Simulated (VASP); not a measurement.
# SnSe2: phonons from a supercell, part 2 of 4

Wanted: whether SnSe2 is dynamically stable, and its vibrational spectrum. The start is a cell from a database of measured crystal structures.

VASP 6.6.1; PBEsol; plane waves and PAW (Sn_d, Se).

So far. Step 2 (Relax the host): The run ended after 6 ionic steps, 0.034 eV below its first step, once forces and stress met EDIFFG = -0.02. The relaxed cell has a = 3.816, c = 6.267 Å (conventional setting).

**3. Tight relaxation**

Force constants are second derivatives, so residual forces and stress must first be far smaller than in an ordinary relaxation. Mesh or cutoff differ from the step before, as the input shows, which can move the cell too.

INCAR reads:

```
SYSTEM = SnSe2
PREC = Accurate
ENCUT = 350
EDIFF = 1E-08
NELM = 120
ISMEAR = 0
SIGMA = 0.05
LREAL = .FALSE.
ALGO = Fast
GGA = PS
NBANDS = 19
LORBIT = 11
LWAVE = .FALSE.
LCHARG = .FALSE.
KPAR = 4
IBRION = 1
NSW = 30
ISIF = 3
EDIFFG = -0.002
POTIM = 0.4
```

POSCAR reads:

```
SnSe2
1.0
    3.8156891788      0.0000000000      0.0000000000
   -1.9078445894      3.3044837618      0.0000000000
    0.0000000000      0.0000000000      6.2671520252
Sn Se
1 2
Direct
    0.0000000000      0.0000000000      0.0000000000
    0.6666666667      0.3333333333      0.7470895986
    0.3333333333      0.6666666667      0.2529104014
```

KPOINTS reads:

```
Automatic mesh
0
Gamma
8 8 5
0 0 0
```

Potentials, in the order of the species: Sn_d and Se (PBE family, release 64).

Command:

```sh
$ mpirun -np 4 vasp_std
```

Output:

```text
[banner, memory and clock lines left out]
running    4 mpi-ranks, on    1 nodes
 distrk:  each k-point on    1 cores,    4 groups
 distr:  one band on    1 cores,    1 groups

 POSCAR found type information on POSCAR SnSe
 POSCAR found :  2 types and       3 ions
 [... a notice as in an earlier step ...]

 LDA part: xc-table for (Slater+PW92), standard interpolation
 POSCAR, INCAR and KPOINTS ok, starting setup
 FFT: planning ... GRIDC
 FFT: planning ... GRID_SOFT
 FFT: planning ... GRID
 WAVECAR not read
 entering main loop
       N       E                     dE             d eps       ncg     rms          rms(c)
DAV:   1     0.173322386541E+03    0.17332E+03   -0.99062E+03  1541   0.120E+03
DAV:   2     0.597655883147E+01   -0.16735E+03   -0.16212E+03  1679   0.320E+02
DAV:   3    -0.126697237662E+02   -0.18646E+02   -0.18220E+02  1886   0.105E+02
DAV:   4    -0.132331658014E+02   -0.56344E+00   -0.56283E+00  1821   0.192E+01
DAV:   5    -0.132450886976E+02   -0.11923E-01   -0.11922E-01  2074   0.284E+00    0.494E+00
RMM:   6    -0.130046767414E+02    0.24041E+00   -0.30190E-01  1651   0.445E+00    0.300E+00
RMM:   7    -0.129786435425E+02    0.26033E-01   -0.14777E-01  1548   0.205E+00    0.978E-01
RMM:   8    -0.129749792168E+02    0.36643E-02   -0.14497E-02  1689   0.124E+00    0.127E-01
RMM:   9    -0.129750463148E+02   -0.67098E-04   -0.22906E-03  1754   0.437E-01    0.667E-02
RMM:  10    -0.129750833255E+02   -0.37011E-04   -0.64237E-04  1799   0.257E-01    0.194E-02
RMM:  11    -0.129751064670E+02   -0.23142E-04   -0.15837E-04  1923   0.110E-01    0.124E-02
RMM:  12    -0.129751028784E+02    0.35885E-05   -0.55109E-05  1846   0.532E-02    0.423E-03
RMM:  13    -0.129751028487E+02    0.29755E-07   -0.10490E-05  1910   0.286E-02    0.327E-03
RMM:  14    -0.129751031265E+02   -0.27779E-06   -0.31199E-06  2177   0.120E-02    0.381E-03
RMM:  15    -0.129751032283E+02   -0.10182E-06   -0.51231E-07  1842   0.664E-03    0.643E-03
RMM:  16    -0.129751032589E+02   -0.30635E-07   -0.23612E-07  1679   0.498E-03    0.131E-03
RMM:  17    -0.129751032810E+02   -0.22124E-07   -0.42887E-08  1486   0.155E-03    0.167E-03
 num prob  num prob RMM:  18    -0.129751032879E+02   -0.68285E-08   -0.14931E-08  1050   0.105E-03
   1 F= -.12975103E+02 E0= -.12975103E+02  d E =-.129751E+02
 BRION: g(F)=  0.172E-03 g(S)=  0.959E-04
 bond charge predicted
       N       E                     dE             d eps       ncg     rms          rms(c)
DAV:   1    -0.129759314588E+02   -0.82818E-03   -0.20277E-02  1921   0.175E+00    0.130E-01
RMM:   2    -0.129754760782E+02    0.45538E-03   -0.99095E-04  1674   0.347E-01    0.627E-02
RMM:   3    -0.129753456246E+02    0.13045E-03   -0.47917E-04  1587   0.223E-01    0.111E-02
RMM:   4    -0.129753490216E+02   -0.33970E-05   -0.52802E-05  1791   0.564E-02    0.915E-03
RMM:   5    -0.129753495077E+02   -0.48605E-06   -0.10720E-05  1802   0.286E-02    0.304E-03
RMM:   6    -0.129753497312E+02   -0.22349E-06   -0.30549E-06  1902   0.161E-02    0.225E-03
RMM:   7    -0.129753498518E+02   -0.12065E-06   -0.76992E-07  1720   0.897E-03    0.523E-04
RMM:   8    -0.129753498470E+02    0.47717E-08   -0.31403E-07  1889   0.571E-03    0.402E-04
RMM:   9    -0.129753498533E+02   -0.62573E-08   -0.12270E-07  1383   0.291E-03    0.293E-04
RMM:  10    -0.129753498458E+02    0.74670E-08   -0.22932E-08  1126   0.147E-03
   2 F= -.12975350E+02 E0= -.12975350E+02  d E =-.246558E-03
[... from here on, the cycles between the ionic steps are left out ...]
   3 F= -.12975689E+02 E0= -.12975689E+02  d E =-.339435E-03
   4 F= -.12975128E+02 E0= -.12975128E+02  d E =0.561603E-03
   5 F= -.12975304E+02 E0= -.12975304E+02  d E =-.176077E-03
   6 F= -.12977978E+02 E0= -.12977978E+02  d E =-.267424E-02
   7 F= -.12977972E+02 E0= -.12977972E+02  d E =0.615234E-05
   8 F= -.12977995E+02 E0= -.12977995E+02  d E =-.227915E-04
   9 F= -.12978050E+02 E0= -.12978050E+02  d E =-.553414E-04
  10 F= -.12978107E+02 E0= -.12978107E+02  d E =-.569596E-04
  11 F= -.12978105E+02 E0= -.12978105E+02  d E =0.239891E-05
  12 F= -.12978107E+02 E0= -.12978107E+02  d E =-.247520E-05
 BRION: g(F)=  0.450E-06 g(S)=  0.326E-06
 BRIONS problems: POTIM should be increased
 retain N=  1 mean eig=12.10
 eig:  12.099
 bond charge predicted
       N       E                     dE             d eps       ncg     rms          rms(c)
DAV:   1    -0.129782105082E+02   -0.10350E-03   -0.59368E-03  1728   0.726E-01    0.575E-02
RMM:   2    -0.129781371471E+02    0.73361E-04   -0.30955E-04  1628   0.164E-01    0.288E-02
RMM:   3    -0.129781118624E+02    0.25285E-04   -0.79441E-05  1602   0.823E-02    0.926E-03
RMM:   4    -0.129781119612E+02   -0.98777E-07   -0.16479E-05  1757   0.313E-02    0.470E-03
RMM:   5    -0.129781125305E+02   -0.56930E-06   -0.31466E-06  1745   0.187E-02    0.120E-03
RMM:   6    -0.129781124767E+02    0.53817E-07   -0.12486E-06  1804   0.108E-02    0.111E-03
RMM:   7    -0.129781125084E+02   -0.31652E-07   -0.42325E-07  1857   0.553E-03    0.639E-04
RMM:   8    -0.129781124829E+02    0.25430E-07   -0.61783E-08  1422   0.228E-03    0.238E-04
RMM:   9    -0.129781125054E+02   -0.22434E-07   -0.27670E-08  1129   0.154E-03    0.220E-04
 num prob RMM:  10    -0.129781124987E+02    0.66229E-08   -0.73804E-09   986   0.811E-04
  13 F= -.12978112E+02 E0= -.12978112E+02  d E =-.548337E-05
 BRION: g(F)=  0.121E-06 g(S)=  0.592E-07
 BRIONS problems: POTIM should be increased
 retain N=  1 mean eig= 8.58
 eig:   8.583
 reached required accuracy - stopping structural energy minimisation
```

Elapsed: 37 s, on 4 MPI ranks of Intel Xeon 6975P-C (Granite Rapids), shared host; peak memory 0.7 GiB.

Parts of OUTCAR (step 3):

```text
  LATTYP: Found a hexagonal cell.
 ALAT       =     3.8156891788
 C/A-ratio  =     1.6424692189

The static configuration has the point symmetry D_3d.

 Found     40 irreducible k-points:

   k-points           NKPTS =     40   k-points in BZ     NKDIM =     40   number of bands    NBANDS=     19

   ENCUT  =  350.0 eV  25.72 Ry    5.07 a.u.   5.82  5.82  9.56*2*pi/ulx,y,z

   NELECT =      26.0000    total number of electrons

 E-fermi :   4.3896

 k-point     1 :       0.0000    0.0000    0.0000
  band No.  band energies     occupation
    ...
      9       3.5162      2.00000
     10       3.5162      2.00000
     11       3.7441      2.00000
     12       3.7441      2.00000
     13       4.0134      2.00000
     14       4.9503      0.00000
     15       7.0587      0.00000
     16       8.6832      0.00000
     17       8.6832      0.00000
     18      12.1163      0.00000
    ...

 k-point     2 :       0.1250    0.0000    0.0000
  band No.  band energies     occupation
    ...
      9       2.0398      2.00000
     10       2.9364      2.00000
     11       2.9366      2.00000
     12       4.0027      2.00000
     13       4.0916      2.00000
     14       6.0264      0.00000
     15       7.6981      0.00000
     16       8.3973      0.00000
     17       8.9320      0.00000
     18      11.6280      0.00000
    ...

  Total        0.0014766      0.0014766     -0.0004870     -0.0000000      0.0000000      0.0000000
  in kB        0.0306391      0.0306391     -0.0101039     -0.0000000      0.0000000      0.0000000
  external PRESSURE =       0.0170581 kB  Pullay stress =       0.0000000 kB

  energy-cutoff  :      350.00
  volume of cell :       77.22
      direct lattice vectors                 reciprocal lattice vectors
     3.818236140 -0.000000000 -0.000000000     0.261901036  0.151208634  0.000000000
    -1.909118070  3.306689495  0.000000000     0.000000000  0.302417267  0.000000000
    -0.000000000 -0.000000000  6.115814149     0.000000000 -0.000000000  0.163510528

 POSITION                                       TOTAL-FORCE (eV/Angst)
 -----------------------------------------------------------------------------------
     -0.00000      0.00000     -0.00000         0.000000      0.000000      0.000000
      1.90912      1.10223      4.52819         0.000000      0.000000     -0.001250
     -0.00000      2.20446      1.58763        -0.000000     -0.000000      0.001250
 -----------------------------------------------------------------------------------
    total drift:                               -0.000000      0.000000      0.000000

  FREE ENERGIE OF THE ION-ELECTRON SYSTEM (eV)
  ---------------------------------------------------
  free  energy   TOTEN  =       -12.9781124987 eV

  energy  without entropy=      -12.9781124987  energy(sigma->0) =      -12.97811250

 total charge
# of ion       s       p       d       tot
------------------------------------------
    1        1.063   1.028  10.097  12.188
    2        1.488   2.289   0.028   3.805
    3        1.488   2.289   0.028   3.805
--------------------------------------------------
tot          4.039   5.606  10.153  19.798

[... 3 parts as in an earlier step ...]

[... 7 further parts left out ...]
```

CONTCAR:

```
SnSe2
   1.00000000000000
     3.8182361400745353   -0.0000000000000001   -0.0000000000000001
    -1.9091180700372674    3.3066894949662107    0.0000000000000001
    -0.0000000000000003   -0.0000000000000002    6.1158141488097950
  Sn              Se
     1     2
Direct
    -0.0000000000000000    0.0000000000000000   -0.0000000000000000
     0.6666666667000030    0.3333333332999970    0.7404062047570376
     0.3333333332999970    0.6666666667000030    0.2595937952429621
```

Relaxation path:

| step | energy less that of the first step (eV) | largest force (eV/Å) | pressure (GPa) | volume (Å³) |
| --- | --- | --- | --- | --- |
| 1 | 0.0000 | 0.0472 | -0.10 | 79.02 |
| 2 | -0.0002 | 0.0483 | -0.04 | 78.88 |
| 3 | -0.0006 | 0.0358 | -0.07 | 78.78 |
| 4 | 0.0000 | 0.0417 | -0.09 | 79.00 |
| 5 | -0.0002 | 0.0397 | -0.09 | 78.94 |
| 6 | -0.0029 | 0.0105 | 0.03 | 77.46 |
| 7 | -0.0029 | 0.0057 | -0.03 | 77.55 |
| 8 | -0.0029 | 0.0067 | -0.01 | 77.51 |
| 9 | -0.0029 | 0.0050 | -0.02 | 77.43 |
| 10 | -0.0030 | 0.0042 | 0.00 | 77.26 |
| 11 | -0.0030 | 0.0027 | -0.01 | 77.28 |
| 12 | -0.0030 | 0.0024 | -0.01 | 77.27 |
| 13 | -0.0030 | 0.0012 | 0.00 | 77.22 |

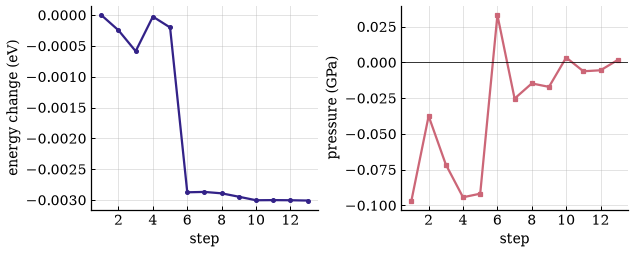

Energy and pressure along the relaxation.

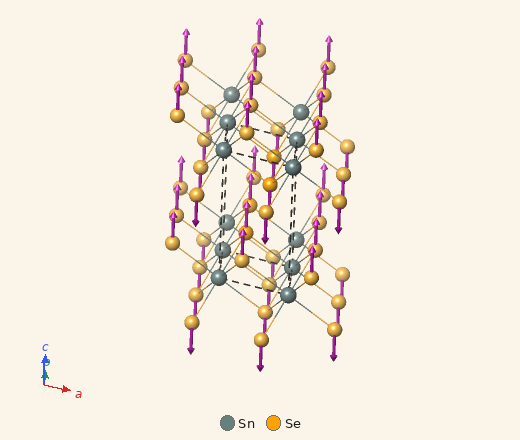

Displacements in the relaxation, exaggerated, measured against the changing cell; the longest in the cell stands for 0.04 Å. 1×2×1 cells are drawn. Some periodic images of atoms are drawn too.

| conventional cell, symmetrised | before | after | change |
| --- | --- | --- | --- |
| a (Å) | 3.816 | 3.818 | +0.1 % |
| b (Å) | 3.816 | 3.818 | +0.1 % |
| c (Å) | 6.267 | 6.116 | -2.4 % |
| volume (Å³/atom) | 26.34 | 25.74 | -2.3 % |

The atoms that moved most (Å, as changes of fractional coordinates times the final cell):

| atom | dx | dy | dz | length |
| --- | --- | --- | --- | --- |
| Se2 | 0.000 | 0.000 | -0.041 | 0.041 |
| Se3 | 0.000 | 0.000 | 0.041 | 0.041 |

The relaxed structure:

```xyz
3
Lattice="3.8182 0.0000 0.0000 -1.9091 3.3067 0.0000 0.0000 0.0000 6.1158" Properties=species:S:1:pos:R:3 pbc="T T T"
Sn    0.0000    0.0000    0.0000
Se    1.9091    1.1022    4.5282
Se    0.0000    2.2045    1.5876
```

Numbers from this step:

| Item | Value |
| --- | --- |
| electronic steps | 136 |
| free energy (TOTEN) | -12.98 eV |
| Fermi energy | 4.390 eV |
| pressure | 0.001706 GPa |
| gap on the k-mesh | 0.5775 eV |
| least direct gap on the k-mesh | 0.9369 eV |

The run ended after 13 ionic steps, 0.003 eV below its first step, once forces and stress met EDIFFG = -0.002.

(Part 2 of 4 ends here.)

[Lines on the potential files, build, host, timing and source positions are cut from VASP's logs without a mark.]

[Logs are printed without paths, hosts, clocks, repeated set-up lines and the standing remarks that a program may print on its own settings, such as how far it seeks lower states.]

[Hosts, paths, dates, database ids (printed as entryN), source tags and the programs' standing remarks are cut or masked in the printed files.]

[Runs that stopped without an error message from VASP are left out.]
